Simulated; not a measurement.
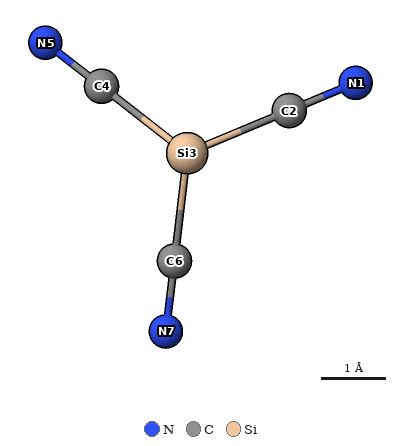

Figure 1. The starting structure (ball-and-stick view, seen on its broad side; atoms are numbered from 1 in the order of the input). Bond lengths as drawn: C–N 1.15 Å and C–Si 1.81 Å.

**Run report: C3N3Si, molecular dynamics (part 1 of 2)**

- system: C3N3Si, multiplicity 2, SMILES N#C[Si](C#N)C#N
- method: UKS revPBE-d3bjatm/def2-SVP

The geometry comes from this level: PBE0-D4/def2-TZVP. Figures and captions count atoms from 1; the log counts them from 0 in places.

Input file:
```yaml
crystal:
  periodic: [false, false, false]
  atoms:
    - {symbol: N, position_ang: [1.867202, -2.125942, 0.507832]}
    - {symbol: C, position_ang: [1.247340, -1.179391, 0.283178]}
    - {symbol: Si, position_ang: [0.419132, 0.391811, -0.084178]}
    - {symbol: C, position_ang: [-0.543315, 0.282586, -1.617571]}
    - {symbol: N, position_ang: [-1.091483, 0.289517, -2.632521]}
    - {symbol: C, position_ang: [-0.619940, 0.924084, 1.303762]}
    - {symbol: N, position_ang: [-1.217837, 1.349335, 2.193898]}
basis:
  gaussian: {orbitals: def2-SVP}
magnetization: {spin_polarized: true, initial_magnetization: 1}
hamiltonian: {xc: {name: revPBE}, dispersion: d3bjatm}
md: {timestep: 1 fs, n_steps: 50, ensemble: nvt_langevin, temperature: 300, initial_velocities: maxwell_boltzmann, friction: 0.01, seed: 629}
```

Hardware: 4 threads of Arm Neoverse V1, 23 GiB of memory available, shared host.

Launched with:
```bash
dft run in.yaml --threads 4 --pin off --events-out ev --progress --plain --max-ram 10444MiB
```

The program's output:
```
Functional definition: revPBE
  name "revPBE"
  cite "Zhang & Yang, Phys. Rev. Lett. 80, 890 (1998) doi:10.1103/PhysRevLett.80.890"
  cite "Perdew, Burke & Ernzerhof, Phys. Rev. Lett. 77, 3865 (1996) doi:10.1103/PhysRevLett.77.3865"
  parameter kappa = 1.245
  parameter beta = 0.06672455060314922
  exchange = pbe_x(kappa = kappa, mu = beta*pi^2/3)
  correlation = pbe_c(beta = beta)
1186 factors; their error is unknown
mean field evaluation 1: about -15430.7434 eV, gradient 5.0e1 eV
mean field evaluation 2: about -15320.6257 eV, gradient 1.5e2 eV
mean field evaluation 4: about -15442.8104 eV, gradient 1.6e1 eV
mean field evaluation 8: about -15443.9359 eV, gradient 2.1e-1 eV
mean field evaluation 16: about -15443.8551 eV, gradient 2.2e-3 eV
mean field -15443.85513642 eV, -567.5512080423 hartree, gradient 2.5e-5 eV, S^2 0.754398; 0 other end points of the search recorded, 0 dependent functions left out
the calculation of the forces begins
reference -15443.85516929 eV, -567.5512092505 hartree; 27, 26 occupied and 75, 76 virtual orbitals, 1186 factors
md step     0: t =     0.00 fs  T =   257.1 K  F+E_penalty+E_count = -15444.36068119 eV  E_kin = 0.232668 eV  (37 SCF iters)
these checks for a lower state are left out or cut short: starts, cluster_reference, orbital_swaps, neighbouring_geometries, increment
1186 factors; their error is unknown
mean field -15443.86664653 eV, -567.5516310313 hartree, gradient 2.3e-5 eV, S^2 0.754430; 0 other end points of the search recorded, 0 dependent functions left out
the calculation of the forces begins
reference -15443.86667939 eV, -567.5516322389 hartree; 27, 26 occupied and 75, 76 virtual orbitals, 1186 factors
md step     1: t =     1.00 fs  T =   256.5 K  F+E_penalty+E_count = -15444.37166256 eV  E_kin = 0.232094 eV  (37 SCF iters)
[... from here on the SCF iterations and repeated set-up lines of each step are left out, up to the last step ...]
md step     2: t =     2.00 fs  T =   298.8 K  F+E_penalty+E_count = -15444.40662843 eV  E_kin = 0.270349 eV  (37 SCF iters)
md step     3: t =     3.00 fs  T =   322.7 K  F+E_penalty+E_count = -15444.43599751 eV  E_kin = 0.291956 eV  (38 SCF iters)
md step     4: t =     4.00 fs  T =   327.6 K  F+E_penalty+E_count = -15444.44068011 eV  E_kin = 0.296409 eV  (39 SCF iters)
md step     5: t =     5.00 fs  T =   322.8 K  F+E_penalty+E_count = -15444.41631486 eV  E_kin = 0.292118 eV  (40 SCF iters)
md step     6: t =     6.00 fs  T =   287.8 K  F+E_penalty+E_count = -15444.37605403 eV  E_kin = 0.260382 eV  (40 SCF iters)
md step     7: t =     7.00 fs  T =   236.3 K  F+E_penalty+E_count = -15444.34441909 eV  E_kin = 0.213831 eV  (39 SCF iters)
md step     8: t =     8.00 fs  T =   241.9 K  F+E_penalty+E_count = -15444.33969548 eV  E_kin = 0.218849 eV  (39 SCF iters)
md step     9: t =     9.00 fs  T =   268.7 K  F+E_penalty+E_count = -15444.36671471 eV  E_kin = 0.243100 eV  (40 SCF iters)
md step    10: t =    10.00 fs  T =   320.0 K  F+E_penalty+E_count = -15444.40759475 eV  E_kin = 0.289572 eV  (39 SCF iters)
md step    11: t =    11.00 fs  T =   322.7 K  F+E_penalty+E_count = -15444.43217440 eV  E_kin = 0.291976 eV  (40 SCF iters)
md step    12: t =    12.00 fs  T =   304.1 K  F+E_penalty+E_count = -15444.42215564 eV  E_kin = 0.275136 eV  (39 SCF iters)
md step    13: t =    13.00 fs  T =   291.9 K  F+E_penalty+E_count = -15444.37596677 eV  E_kin = 0.264154 eV  (38 SCF iters)
md step    14: t =    14.00 fs  T =   219.9 K  F+E_penalty+E_count = -15444.31996001 eV  E_kin = 0.198981 eV  (38 SCF iters)
md step    15: t =    15.00 fs  T =   180.7 K  F+E_penalty+E_count = -15444.29971576 eV  E_kin = 0.163475 eV  (37 SCF iters)
md step    16: t =    16.00 fs  T =   229.5 K  F+E_penalty+E_count = -15444.32612132 eV  E_kin = 0.207673 eV  (36 SCF iters)
md step    17: t =    17.00 fs  T =   290.6 K  F+E_penalty+E_count = -15444.37455254 eV  E_kin = 0.262921 eV  (38 SCF iters)
md step    18: t =    18.00 fs  T =   315.7 K  F+E_penalty+E_count = -15444.40723084 eV  E_kin = 0.285638 eV  (39 SCF iters)
md step    19: t =    19.00 fs  T =   299.3 K  F+E_penalty+E_count = -15444.40135409 eV  E_kin = 0.270837 eV  (38 SCF iters)
md step    20: t =    20.00 fs  T =   259.4 K  F+E_penalty+E_count = -15444.35867593 eV  E_kin = 0.234678 eV  (41 SCF iters)
md step    21: t =    21.00 fs  T =   208.0 K  F+E_penalty+E_count = -15444.30315148 eV  E_kin = 0.188161 eV  (41 SCF iters)
md step    22: t =    22.00 fs  T =   173.3 K  F+E_penalty+E_count = -15444.26394877 eV  E_kin = 0.156780 eV  (41 SCF iters)
md step    23: t =    23.00 fs  T =   167.6 K  F+E_penalty+E_count = -15444.25526453 eV  E_kin = 0.151658 eV  (41 SCF iters)
md step    24: t =    24.00 fs  T =   216.4 K  F+E_penalty+E_count = -15444.28081631 eV  E_kin = 0.195767 eV  (40 SCF iters)
md step    25: t =    25.00 fs  T =   299.4 K  F+E_penalty+E_count = -15444.32757573 eV  E_kin = 0.270943 eV  (40 SCF iters)
md step    26: t =    26.00 fs  T =   316.9 K  F+E_penalty+E_count = -15444.35825072 eV  E_kin = 0.286771 eV  (40 SCF iters)
md step    27: t =    27.00 fs  T =   303.6 K  F+E_penalty+E_count = -15444.34768156 eV  E_kin = 0.274714 eV  (40 SCF iters)
md step    28: t =    28.00 fs  T =   257.9 K  F+E_penalty+E_count = -15444.29698531 eV  E_kin = 0.233381 eV  (40 SCF iters)
md step    29: t =    29.00 fs  T =   214.9 K  F+E_penalty+E_count = -15444.23531440 eV  E_kin = 0.194420 eV  (38 SCF iters)
md step    30: t =    30.00 fs  T =   188.8 K  F+E_penalty+E_count = -15444.20258398 eV  E_kin = 0.170794 eV  (40 SCF iters)
md step    31: t =    31.00 fs  T =   231.4 K  F+E_penalty+E_count = -15444.21612798 eV  E_kin = 0.209373 eV  (40 SCF iters)
md step    32: t =    32.00 fs  T =   262.6 K  F+E_penalty+E_count = -15444.25766306 eV  E_kin = 0.237567 eV  (40 SCF iters)
md step    33: t =    33.00 fs  T =   282.8 K  F+E_penalty+E_count = -15444.29196057 eV  E_kin = 0.255920 eV  (41 SCF iters)
md step    34: t =    34.00 fs  T =   293.1 K  F+E_penalty+E_count = -15444.29353255 eV  E_kin = 0.265231 eV  (41 SCF iters)
md step    35: t =    35.00 fs  T =   296.1 K  F+E_penalty+E_count = -15444.26207421 eV  E_kin = 0.267909 eV  (41 SCF iters)
md step    36: t =    36.00 fs  T =   256.1 K  F+E_penalty+E_count = -15444.21129806 eV  E_kin = 0.231699 eV  (42 SCF iters)
md step    37: t =    37.00 fs  T =   196.9 K  F+E_penalty+E_count = -15444.16593852 eV  E_kin = 0.178118 eV  (41 SCF iters)
md step    38: t =    38.00 fs  T =   174.5 K  F+E_penalty+E_count = -15444.14964665 eV  E_kin = 0.157880 eV  (39 SCF iters)
md step    39: t =    39.00 fs  T =   213.1 K  F+E_penalty+E_count = -15444.17079224 eV  E_kin = 0.192850 eV  (41 SCF iters)
md step    40: t =    40.00 fs  T =   282.0 K  F+E_penalty+E_count = -15444.22289934 eV  E_kin = 0.255126 eV  (41 SCF iters)
md step    41: t =    41.00 fs  T =   347.8 K  F+E_penalty+E_count = -15444.28384873 eV  E_kin = 0.314737 eV  (40 SCF iters)
md step    42: t =    42.00 fs  T =   409.8 K  F+E_penalty+E_count = -15444.31544450 eV  E_kin = 0.370813 eV  (41 SCF iters)
md step    43: t =    43.00 fs  T =   332.3 K  F+E_penalty+E_count = -15444.29167230 eV  E_kin = 0.300660 eV  (39 SCF iters)
md step    44: t =    44.00 fs  T =   265.1 K  F+E_penalty+E_count = -15444.24089936 eV  E_kin = 0.239847 eV  (40 SCF iters)
md step    45: t =    45.00 fs  T =   217.6 K  F+E_penalty+E_count = -15444.20884633 eV  E_kin = 0.196912 eV  (38 SCF iters)
md step    46: t =    46.00 fs  T =   249.0 K  F+E_penalty+E_count = -15444.22484561 eV  E_kin = 0.225269 eV  (39 SCF iters)
md step    47: t =    47.00 fs  T =   316.9 K  F+E_penalty+E_count = -15444.28219496 eV  E_kin = 0.286769 eV  (39 SCF iters)
md step    48: t =    48.00 fs  T =   342.0 K  F+E_penalty+E_count = -15444.34023008 eV  E_kin = 0.309481 eV  (40 SCF iters)
md step    49: t =    49.00 fs  T =   386.6 K  F+E_penalty+E_count = -15444.36139696 eV  E_kin = 0.349768 eV  (40 SCF iters)
these checks for a lower state are left out or cut short: starts, cluster_reference, orbital_swaps, neighbouring_geometries, increment
1186 factors; their error is unknown
mean field -15443.84122285 eV, -567.5506967282 hartree, gradient 1.5e-5 eV, S^2 0.756451; 0 other end points of the search recorded, 0 dependent functions left out
the calculation of the forces begins
reference -15443.84125573 eV, -567.5506979365 hartree; 27, 26 occupied and 75, 76 virtual orbitals, 1186 factors
1186 factors; their error is unknown
mean field evaluation 448: about -15443.8412 eV, gradient 5.5e-5 eV
mean field -15443.84122285 eV, -567.5506967282 hartree, gradient 1.5e-5 eV, S^2 0.756451; 1 other end points of the search recorded, 0 dependent functions left out
the calculation of the forces begins
reference -15443.84125573 eV, -567.5506979365 hartree; 27, 26 occupied and 75, 76 virtual orbitals, 1186 factors
md step    50: t =    50.00 fs  T =   383.8 K  F+E_penalty+E_count = -15444.33067044 eV  E_kin = 0.347288 eV  (39 SCF iters)
```

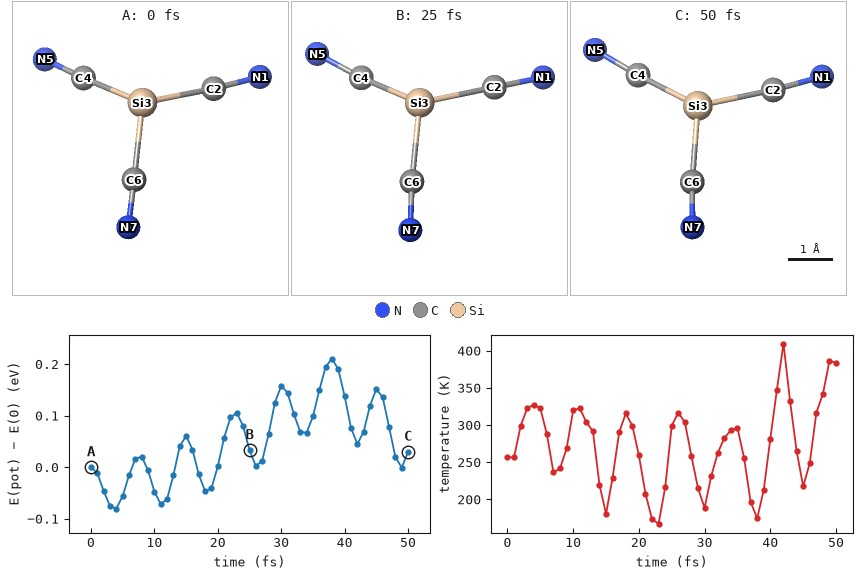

Figure 2. Frames of the molecular dynamics (ball-and-stick, seen at a tilt) above the curves, on which the letters mark them. The trajectory kept here has 51 frames over 50 fs. The temperature starts at 257 K, ranges from 168 to 410 K and averages 282 K over the second half. The potential energy ends 0.030 eV above its first value. After an unweighted best fit of the last frame on the first, the root-mean-square displacement is 0.18 Å.

```
Total energy: -15444.33070332 eV, -567.5686848038 hartree
Atom 0 at     2.002579    -2.044661     0.671976 Å, force    -1.565899     2.277024    -0.544021 eV/Å
Atom 1 at     1.295435    -1.100601     0.413691 Å, force     1.392669    -2.420934     0.335189 eV/Å
Atom 2 at     0.246999     0.308879    -0.084210 Å, force     0.217177     0.309738     0.352688 eV/Å
Atom 3 at    -0.604487     0.227069    -1.696134 Å, force    -0.689733     0.432550    -1.710543 eV/Å
Atom 4 at    -1.020736     0.433137    -2.803275 Å, force     0.652340    -0.484279     1.892974 eV/Å
Atom 5 at    -0.655988     0.970020     1.376365 Å, force     0.314355    -0.405521    -0.890509 eV/Å
Atom 6 at    -1.053271     1.479304     2.355541 Å, force    -0.320909     0.291421     0.564222 eV/Å
Dipole moment:     0.106315     0.143353    -0.107517 e Å
```

Trajectory as extended XYZ (Å, eV, eV/Å), 51 frames, from step=0 to step=50:
```
7
Properties=species:S:1:pos:R:3:forces:R:3 step=0 time_fs=0.0 energy=-15444.36068 temperature=257.1
N     1.8672   -2.1259    0.5078    1.6007  -2.4752   0.5869
C     1.2473   -1.1794    0.2832   -1.3133   2.0477  -0.4862
Si    0.4191    0.3918   -0.0842    0.2258   0.2210  -0.0428
C    -0.5433    0.2826   -1.6176    1.1940   0.0011   2.1739
N    -1.0915    0.2895   -2.6325   -1.4387   0.0058  -2.6387
C    -0.6199    0.9241    1.3038    1.2999  -0.8947  -1.9117
N    -1.2178    1.3493    2.1939   -1.5683   1.0942   2.3186
7
Properties=species:S:1:pos:R:3:forces:R:3 step=1 time_fs=1.0 energy=-15444.37166 temperature=256.5
N     1.8698   -2.1277    0.5133    1.4650  -2.2665   0.5426
C     1.2522   -1.1789    0.2822   -1.2315   1.9338  -0.4399
Si    0.4144    0.3930   -0.0841    0.2942   0.1193  -0.0303
C    -0.5439    0.2729   -1.6177    0.8728   0.0152   1.6189
N    -1.0881    0.2940   -2.6403   -1.1344   0.0110  -2.0992
C    -0.6234    0.9269    1.3041    1.4832  -1.0435  -2.2035
N    -1.2148    1.3501    2.1959   -1.7493   1.2306   2.6114
7
Properties=species:S:1:pos:R:3:forces:R:3 step=2 time_fs=2.0 energy=-15444.40663 temperature=298.8
N     1.8739   -2.1312    0.5196    1.0494  -1.6211   0.3873
C     1.2564   -1.1766    0.2808   -0.8418   1.3364  -0.2717
Si    0.4100    0.3936   -0.0838    0.3795   0.0460  -0.0460
C    -0.5427    0.2635   -1.6168    0.3282   0.0557   0.6232
N    -1.0861    0.2984   -2.6496   -0.6213  -0.0111  -1.1465
C    -0.6255    0.9288    1.3021    1.3044  -0.9367  -1.9514
N    -1.2130    1.3513    2.1995   -1.5983   1.1308   2.4052
7
Properties=species:S:1:pos:R:3:forces:R:3 step=3 time_fs=3.0 energy=-15444.43600 temperature=322.7
N     1.8792   -2.1356    0.5270    0.5011  -0.7612   0.1694
C     1.2602   -1.1735    0.2799   -0.3080   0.5082  -0.0391
Si    0.4057    0.3941   -0.0832    0.4919  -0.0289  -0.0918
C    -0.5405    0.2543   -1.6155   -0.2771   0.1234  -0.5074
N    -1.0847    0.3024   -2.6595   -0.0545  -0.0620  -0.0722
C    -0.6261    0.9299    1.2984    0.8640  -0.6445  -1.2969
N    -1.2121    1.3533    2.2037   -1.2174   0.8650   1.8379
7
Properties=species:S:1:pos:R:3:forces:R:3 step=4 time_fs=4.0 energy=-15444.44068 temperature=327.6
N     1.8853   -2.1404    0.5347   -0.0803   0.1580  -0.0745
C     1.2637   -1.1701    0.2792    0.2616  -0.3811   0.2175
Si    0.4013    0.3947   -0.0828    0.6176  -0.1098  -0.1496
C    -0.5378    0.2459   -1.6143   -0.8480   0.2093  -1.5900
N    -1.0835    0.3062   -2.6694    0.4764  -0.1330   0.9503
C    -0.6258    0.9307    1.2939    0.2853  -0.2509  -0.4192
N    -1.2118    1.3563    2.2088   -0.7126   0.5075   1.0654
7
Properties=species:S:1:pos:R:3:forces:R:3 step=5 time_fs=5.0 energy=-15444.41632 temperature=322.8
N     1.8914   -2.1457    0.5422   -0.6138   1.0096  -0.3082
C     1.2673   -1.1669    0.2794    0.7785  -1.1956   0.4569
Si    0.3971    0.3953   -0.0827    0.7450  -0.1996  -0.2146
C    -0.5356    0.2380   -1.6139   -1.3203   0.3026  -2.5052
N    -1.0818    0.3103   -2.6792    0.9166  -0.2140   1.8151
C    -0.6252    0.9311    1.2891   -0.3458   0.1855   0.5538
N    -1.2117    1.3596    2.2146   -0.1601   0.1114   0.2022
7
Properties=species:S:1:pos:R:3:forces:R:3 step=6 time_fs=6.0 energy=-15444.37605 temperature=287.8
N     1.8973   -2.1500    0.5495   -0.9954   1.6295  -0.4832
C     1.2720   -1.1644    0.2810    1.1286  -1.7581   0.6282
Si    0.3936    0.3962   -0.0827    0.8549  -0.3061  -0.3055
C    -0.5348    0.2304   -1.6146   -1.6123   0.3921  -3.1082
N    -1.0791    0.3146   -2.6882    1.2043  -0.2918   2.4070
C    -0.6253    0.9315    1.2838   -0.9354   0.5972   1.4843
N    -1.2122    1.3627    2.2204    0.3554  -0.2628  -0.6227
7
Properties=species:S:1:pos:R:3:forces:R:3 step=7 time_fs=7.0 energy=-15444.34442 temperature=236.3
N     1.9020   -2.1528    0.5568   -1.2004   1.9739  -0.5854
C     1.2772   -1.1630    0.2837    1.2876  -2.0274   0.7201
Si    0.3910    0.3975   -0.0829    0.9246  -0.4153  -0.3997
C    -0.5351    0.2229   -1.6174   -1.6794   0.4642  -3.2871
N    -1.0754    0.3189   -2.6950    1.2953  -0.3504   2.6223
C    -0.6269    0.9325    1.2793   -1.3711   0.9023   2.1926
N    -1.2129    1.3653    2.2257    0.7434  -0.5473  -1.2628
7
Properties=species:S:1:pos:R:3:forces:R:3 step=8 time_fs=8.0 energy=-15444.33970 temperature=241.9
N     1.9057   -2.1543    0.5642   -1.2530   2.0760  -0.6196
C     1.2825   -1.1630    0.2878    1.2756  -2.0319   0.7333
Si    0.3883    0.3986   -0.0839    0.9599  -0.5233  -0.4595
C    -0.5361    0.2157   -1.6227   -1.5234   0.5020  -3.0105
N    -1.0710    0.3235   -2.6991    1.1791  -0.3741   2.4183
C    -0.6294    0.9342    1.2770   -1.5844   1.0482   2.5486
N    -1.2136    1.3675    2.2300    0.9462  -0.6969  -1.6107
7
Properties=species:S:1:pos:R:3:forces:R:3 step=9 time_fs=9.0 energy=-15444.36672 temperature=268.7
N     1.9087   -2.1548    0.5707   -1.1137   1.8715  -0.5642
C     1.2889   -1.1651    0.2930    1.0428  -1.6938   0.6432
Si    0.3853    0.3994   -0.0857    0.9640  -0.6345  -0.4643
C    -0.5387    0.2091   -1.6298   -1.1659   0.4926  -2.3210
N    -1.0657    0.3284   -2.7009    0.8739  -0.3524   1.8308
C    -0.6331    0.9375    1.2773   -1.5275   0.9972   2.4710
N    -1.2138    1.3690    2.2328    0.9265  -0.6807  -1.5955
7
Properties=species:S:1:pos:R:3:forces:R:3 step=10 time_fs=10.0 energy=-15444.40760 temperature=320.0
N     1.9105   -2.1537    0.5764   -0.7614   1.3272  -0.4119
C     1.2969   -1.1686    0.2986    0.5788  -0.9984   0.4503
Si    0.3828    0.4000   -0.0875    0.9319  -0.7409  -0.4524
C    -0.5427    0.2026   -1.6383   -0.6197   0.4312  -1.2382
N    -1.0595    0.3335   -2.7011    0.3997  -0.2765   0.8888
C    -0.6375    0.9418    1.2800   -1.2460   0.7785   2.0261
N    -1.2132    1.3698    2.2346    0.7167  -0.5212  -1.2628
7
Properties=species:S:1:pos:R:3:forces:R:3 step=11 time_fs=11.0 energy=-15444.43217 temperature=322.7
N     1.9114   -2.1514    0.5814   -0.2520   0.5260  -0.1846
C     1.3059   -1.1727    0.3045   -0.0449  -0.0505   0.1816
Si    0.3809    0.4003   -0.0891    0.8657  -0.8289  -0.4267
C    -0.5473    0.1961   -1.6475    0.0403   0.3186   0.0986
N    -1.0533    0.3385   -2.7003   -0.1769  -0.1479  -0.2869
C    -0.6429    0.9463    1.2843   -0.7822   0.4303   1.2844
N    -1.2118    1.3699    2.2356    0.3500  -0.2476  -0.6663
7
Properties=species:S:1:pos:R:3:forces:R:3 step=12 time_fs=12.0 energy=-15444.42216 temperature=304.1
N     1.9122   -2.1481    0.5856    0.3418  -0.4264   0.0873
C     1.3137   -1.1773    0.3103   -0.7390   1.0274  -0.1281
Si    0.3797    0.3999   -0.0912    0.7674  -0.8822  -0.3562
C    -0.5518    0.1899   -1.6562    0.6839   0.1742   1.4289
N    -1.0471    0.3434   -2.6997   -0.7454   0.0108  -1.4726
C    -0.6493    0.9510    1.2897   -0.1619  -0.0255   0.2844
N    -1.2096    1.3698    2.2361   -0.1468   0.1217   0.1564
7
Properties=species:S:1:pos:R:3:forces:R:3 step=13 time_fs=13.0 energy=-15444.37597 temperature=291.9
N     1.9129   -2.1440    0.5894    0.9574  -1.4199   0.3723
C     1.3197   -1.1820    0.3157   -1.4345   2.1177  -0.4446
Si    0.3791    0.3987   -0.0933    0.6365  -0.9014  -0.2670
C    -0.5570    0.1842   -1.6642    1.2523   0.0199   2.6259
N    -1.0415    0.3486   -2.7005   -1.2404   0.1788  -2.5342
C    -0.6556    0.9559    1.2962    0.5214  -0.5253  -0.8307
N    -1.2073    1.3703    2.2371   -0.6927   0.5301   1.0783
7
Properties=species:S:1:pos:R:3:forces:R:3 step=14 time_fs=14.0 energy=-15444.31996 temperature=219.9
N     1.9140   -2.1410    0.5935    1.4005  -2.1327   0.5797
C     1.3242   -1.1850    0.3208   -1.9306   2.8890  -0.6770
Si    0.3795    0.3973   -0.0958    0.4886  -0.8872  -0.1712
C    -0.5624    0.1792   -1.6707    1.6378  -0.1023   3.4509
N    -1.0368    0.3532   -2.7033   -1.5592   0.3111  -3.2484
C    -0.6617    0.9603    1.3021    1.0950  -0.9410  -1.7695
N    -1.2049    1.3723    2.2393   -1.1320   0.8632   1.8355
7
Properties=species:S:1:pos:R:3:forces:R:3 step=15 time_fs=15.0 energy=-15444.29972 temperature=180.7
N     1.9166   -2.1397    0.5980    1.4705  -2.2395   0.6153
C     1.3269   -1.1850    0.3253   -2.0202   3.0093  -0.7276
Si    0.3799    0.3958   -0.0986    0.3622  -0.8451  -0.0654
C    -0.5662    0.1742   -1.6744    1.7022  -0.1324   3.5964
N    -1.0338    0.3574   -2.7078   -1.5870   0.3465  -3.3403
C    -0.6665    0.9635    1.3063    1.4070  -1.1628  -2.2780
N    -1.2029    1.3759    2.2429   -1.3347   1.0240   2.1996
```

The run behind this (7 atoms in its input) needed 73 s on 4 threads of Arm Neoverse V1. The machine was shared with other jobs. The program was a development build.
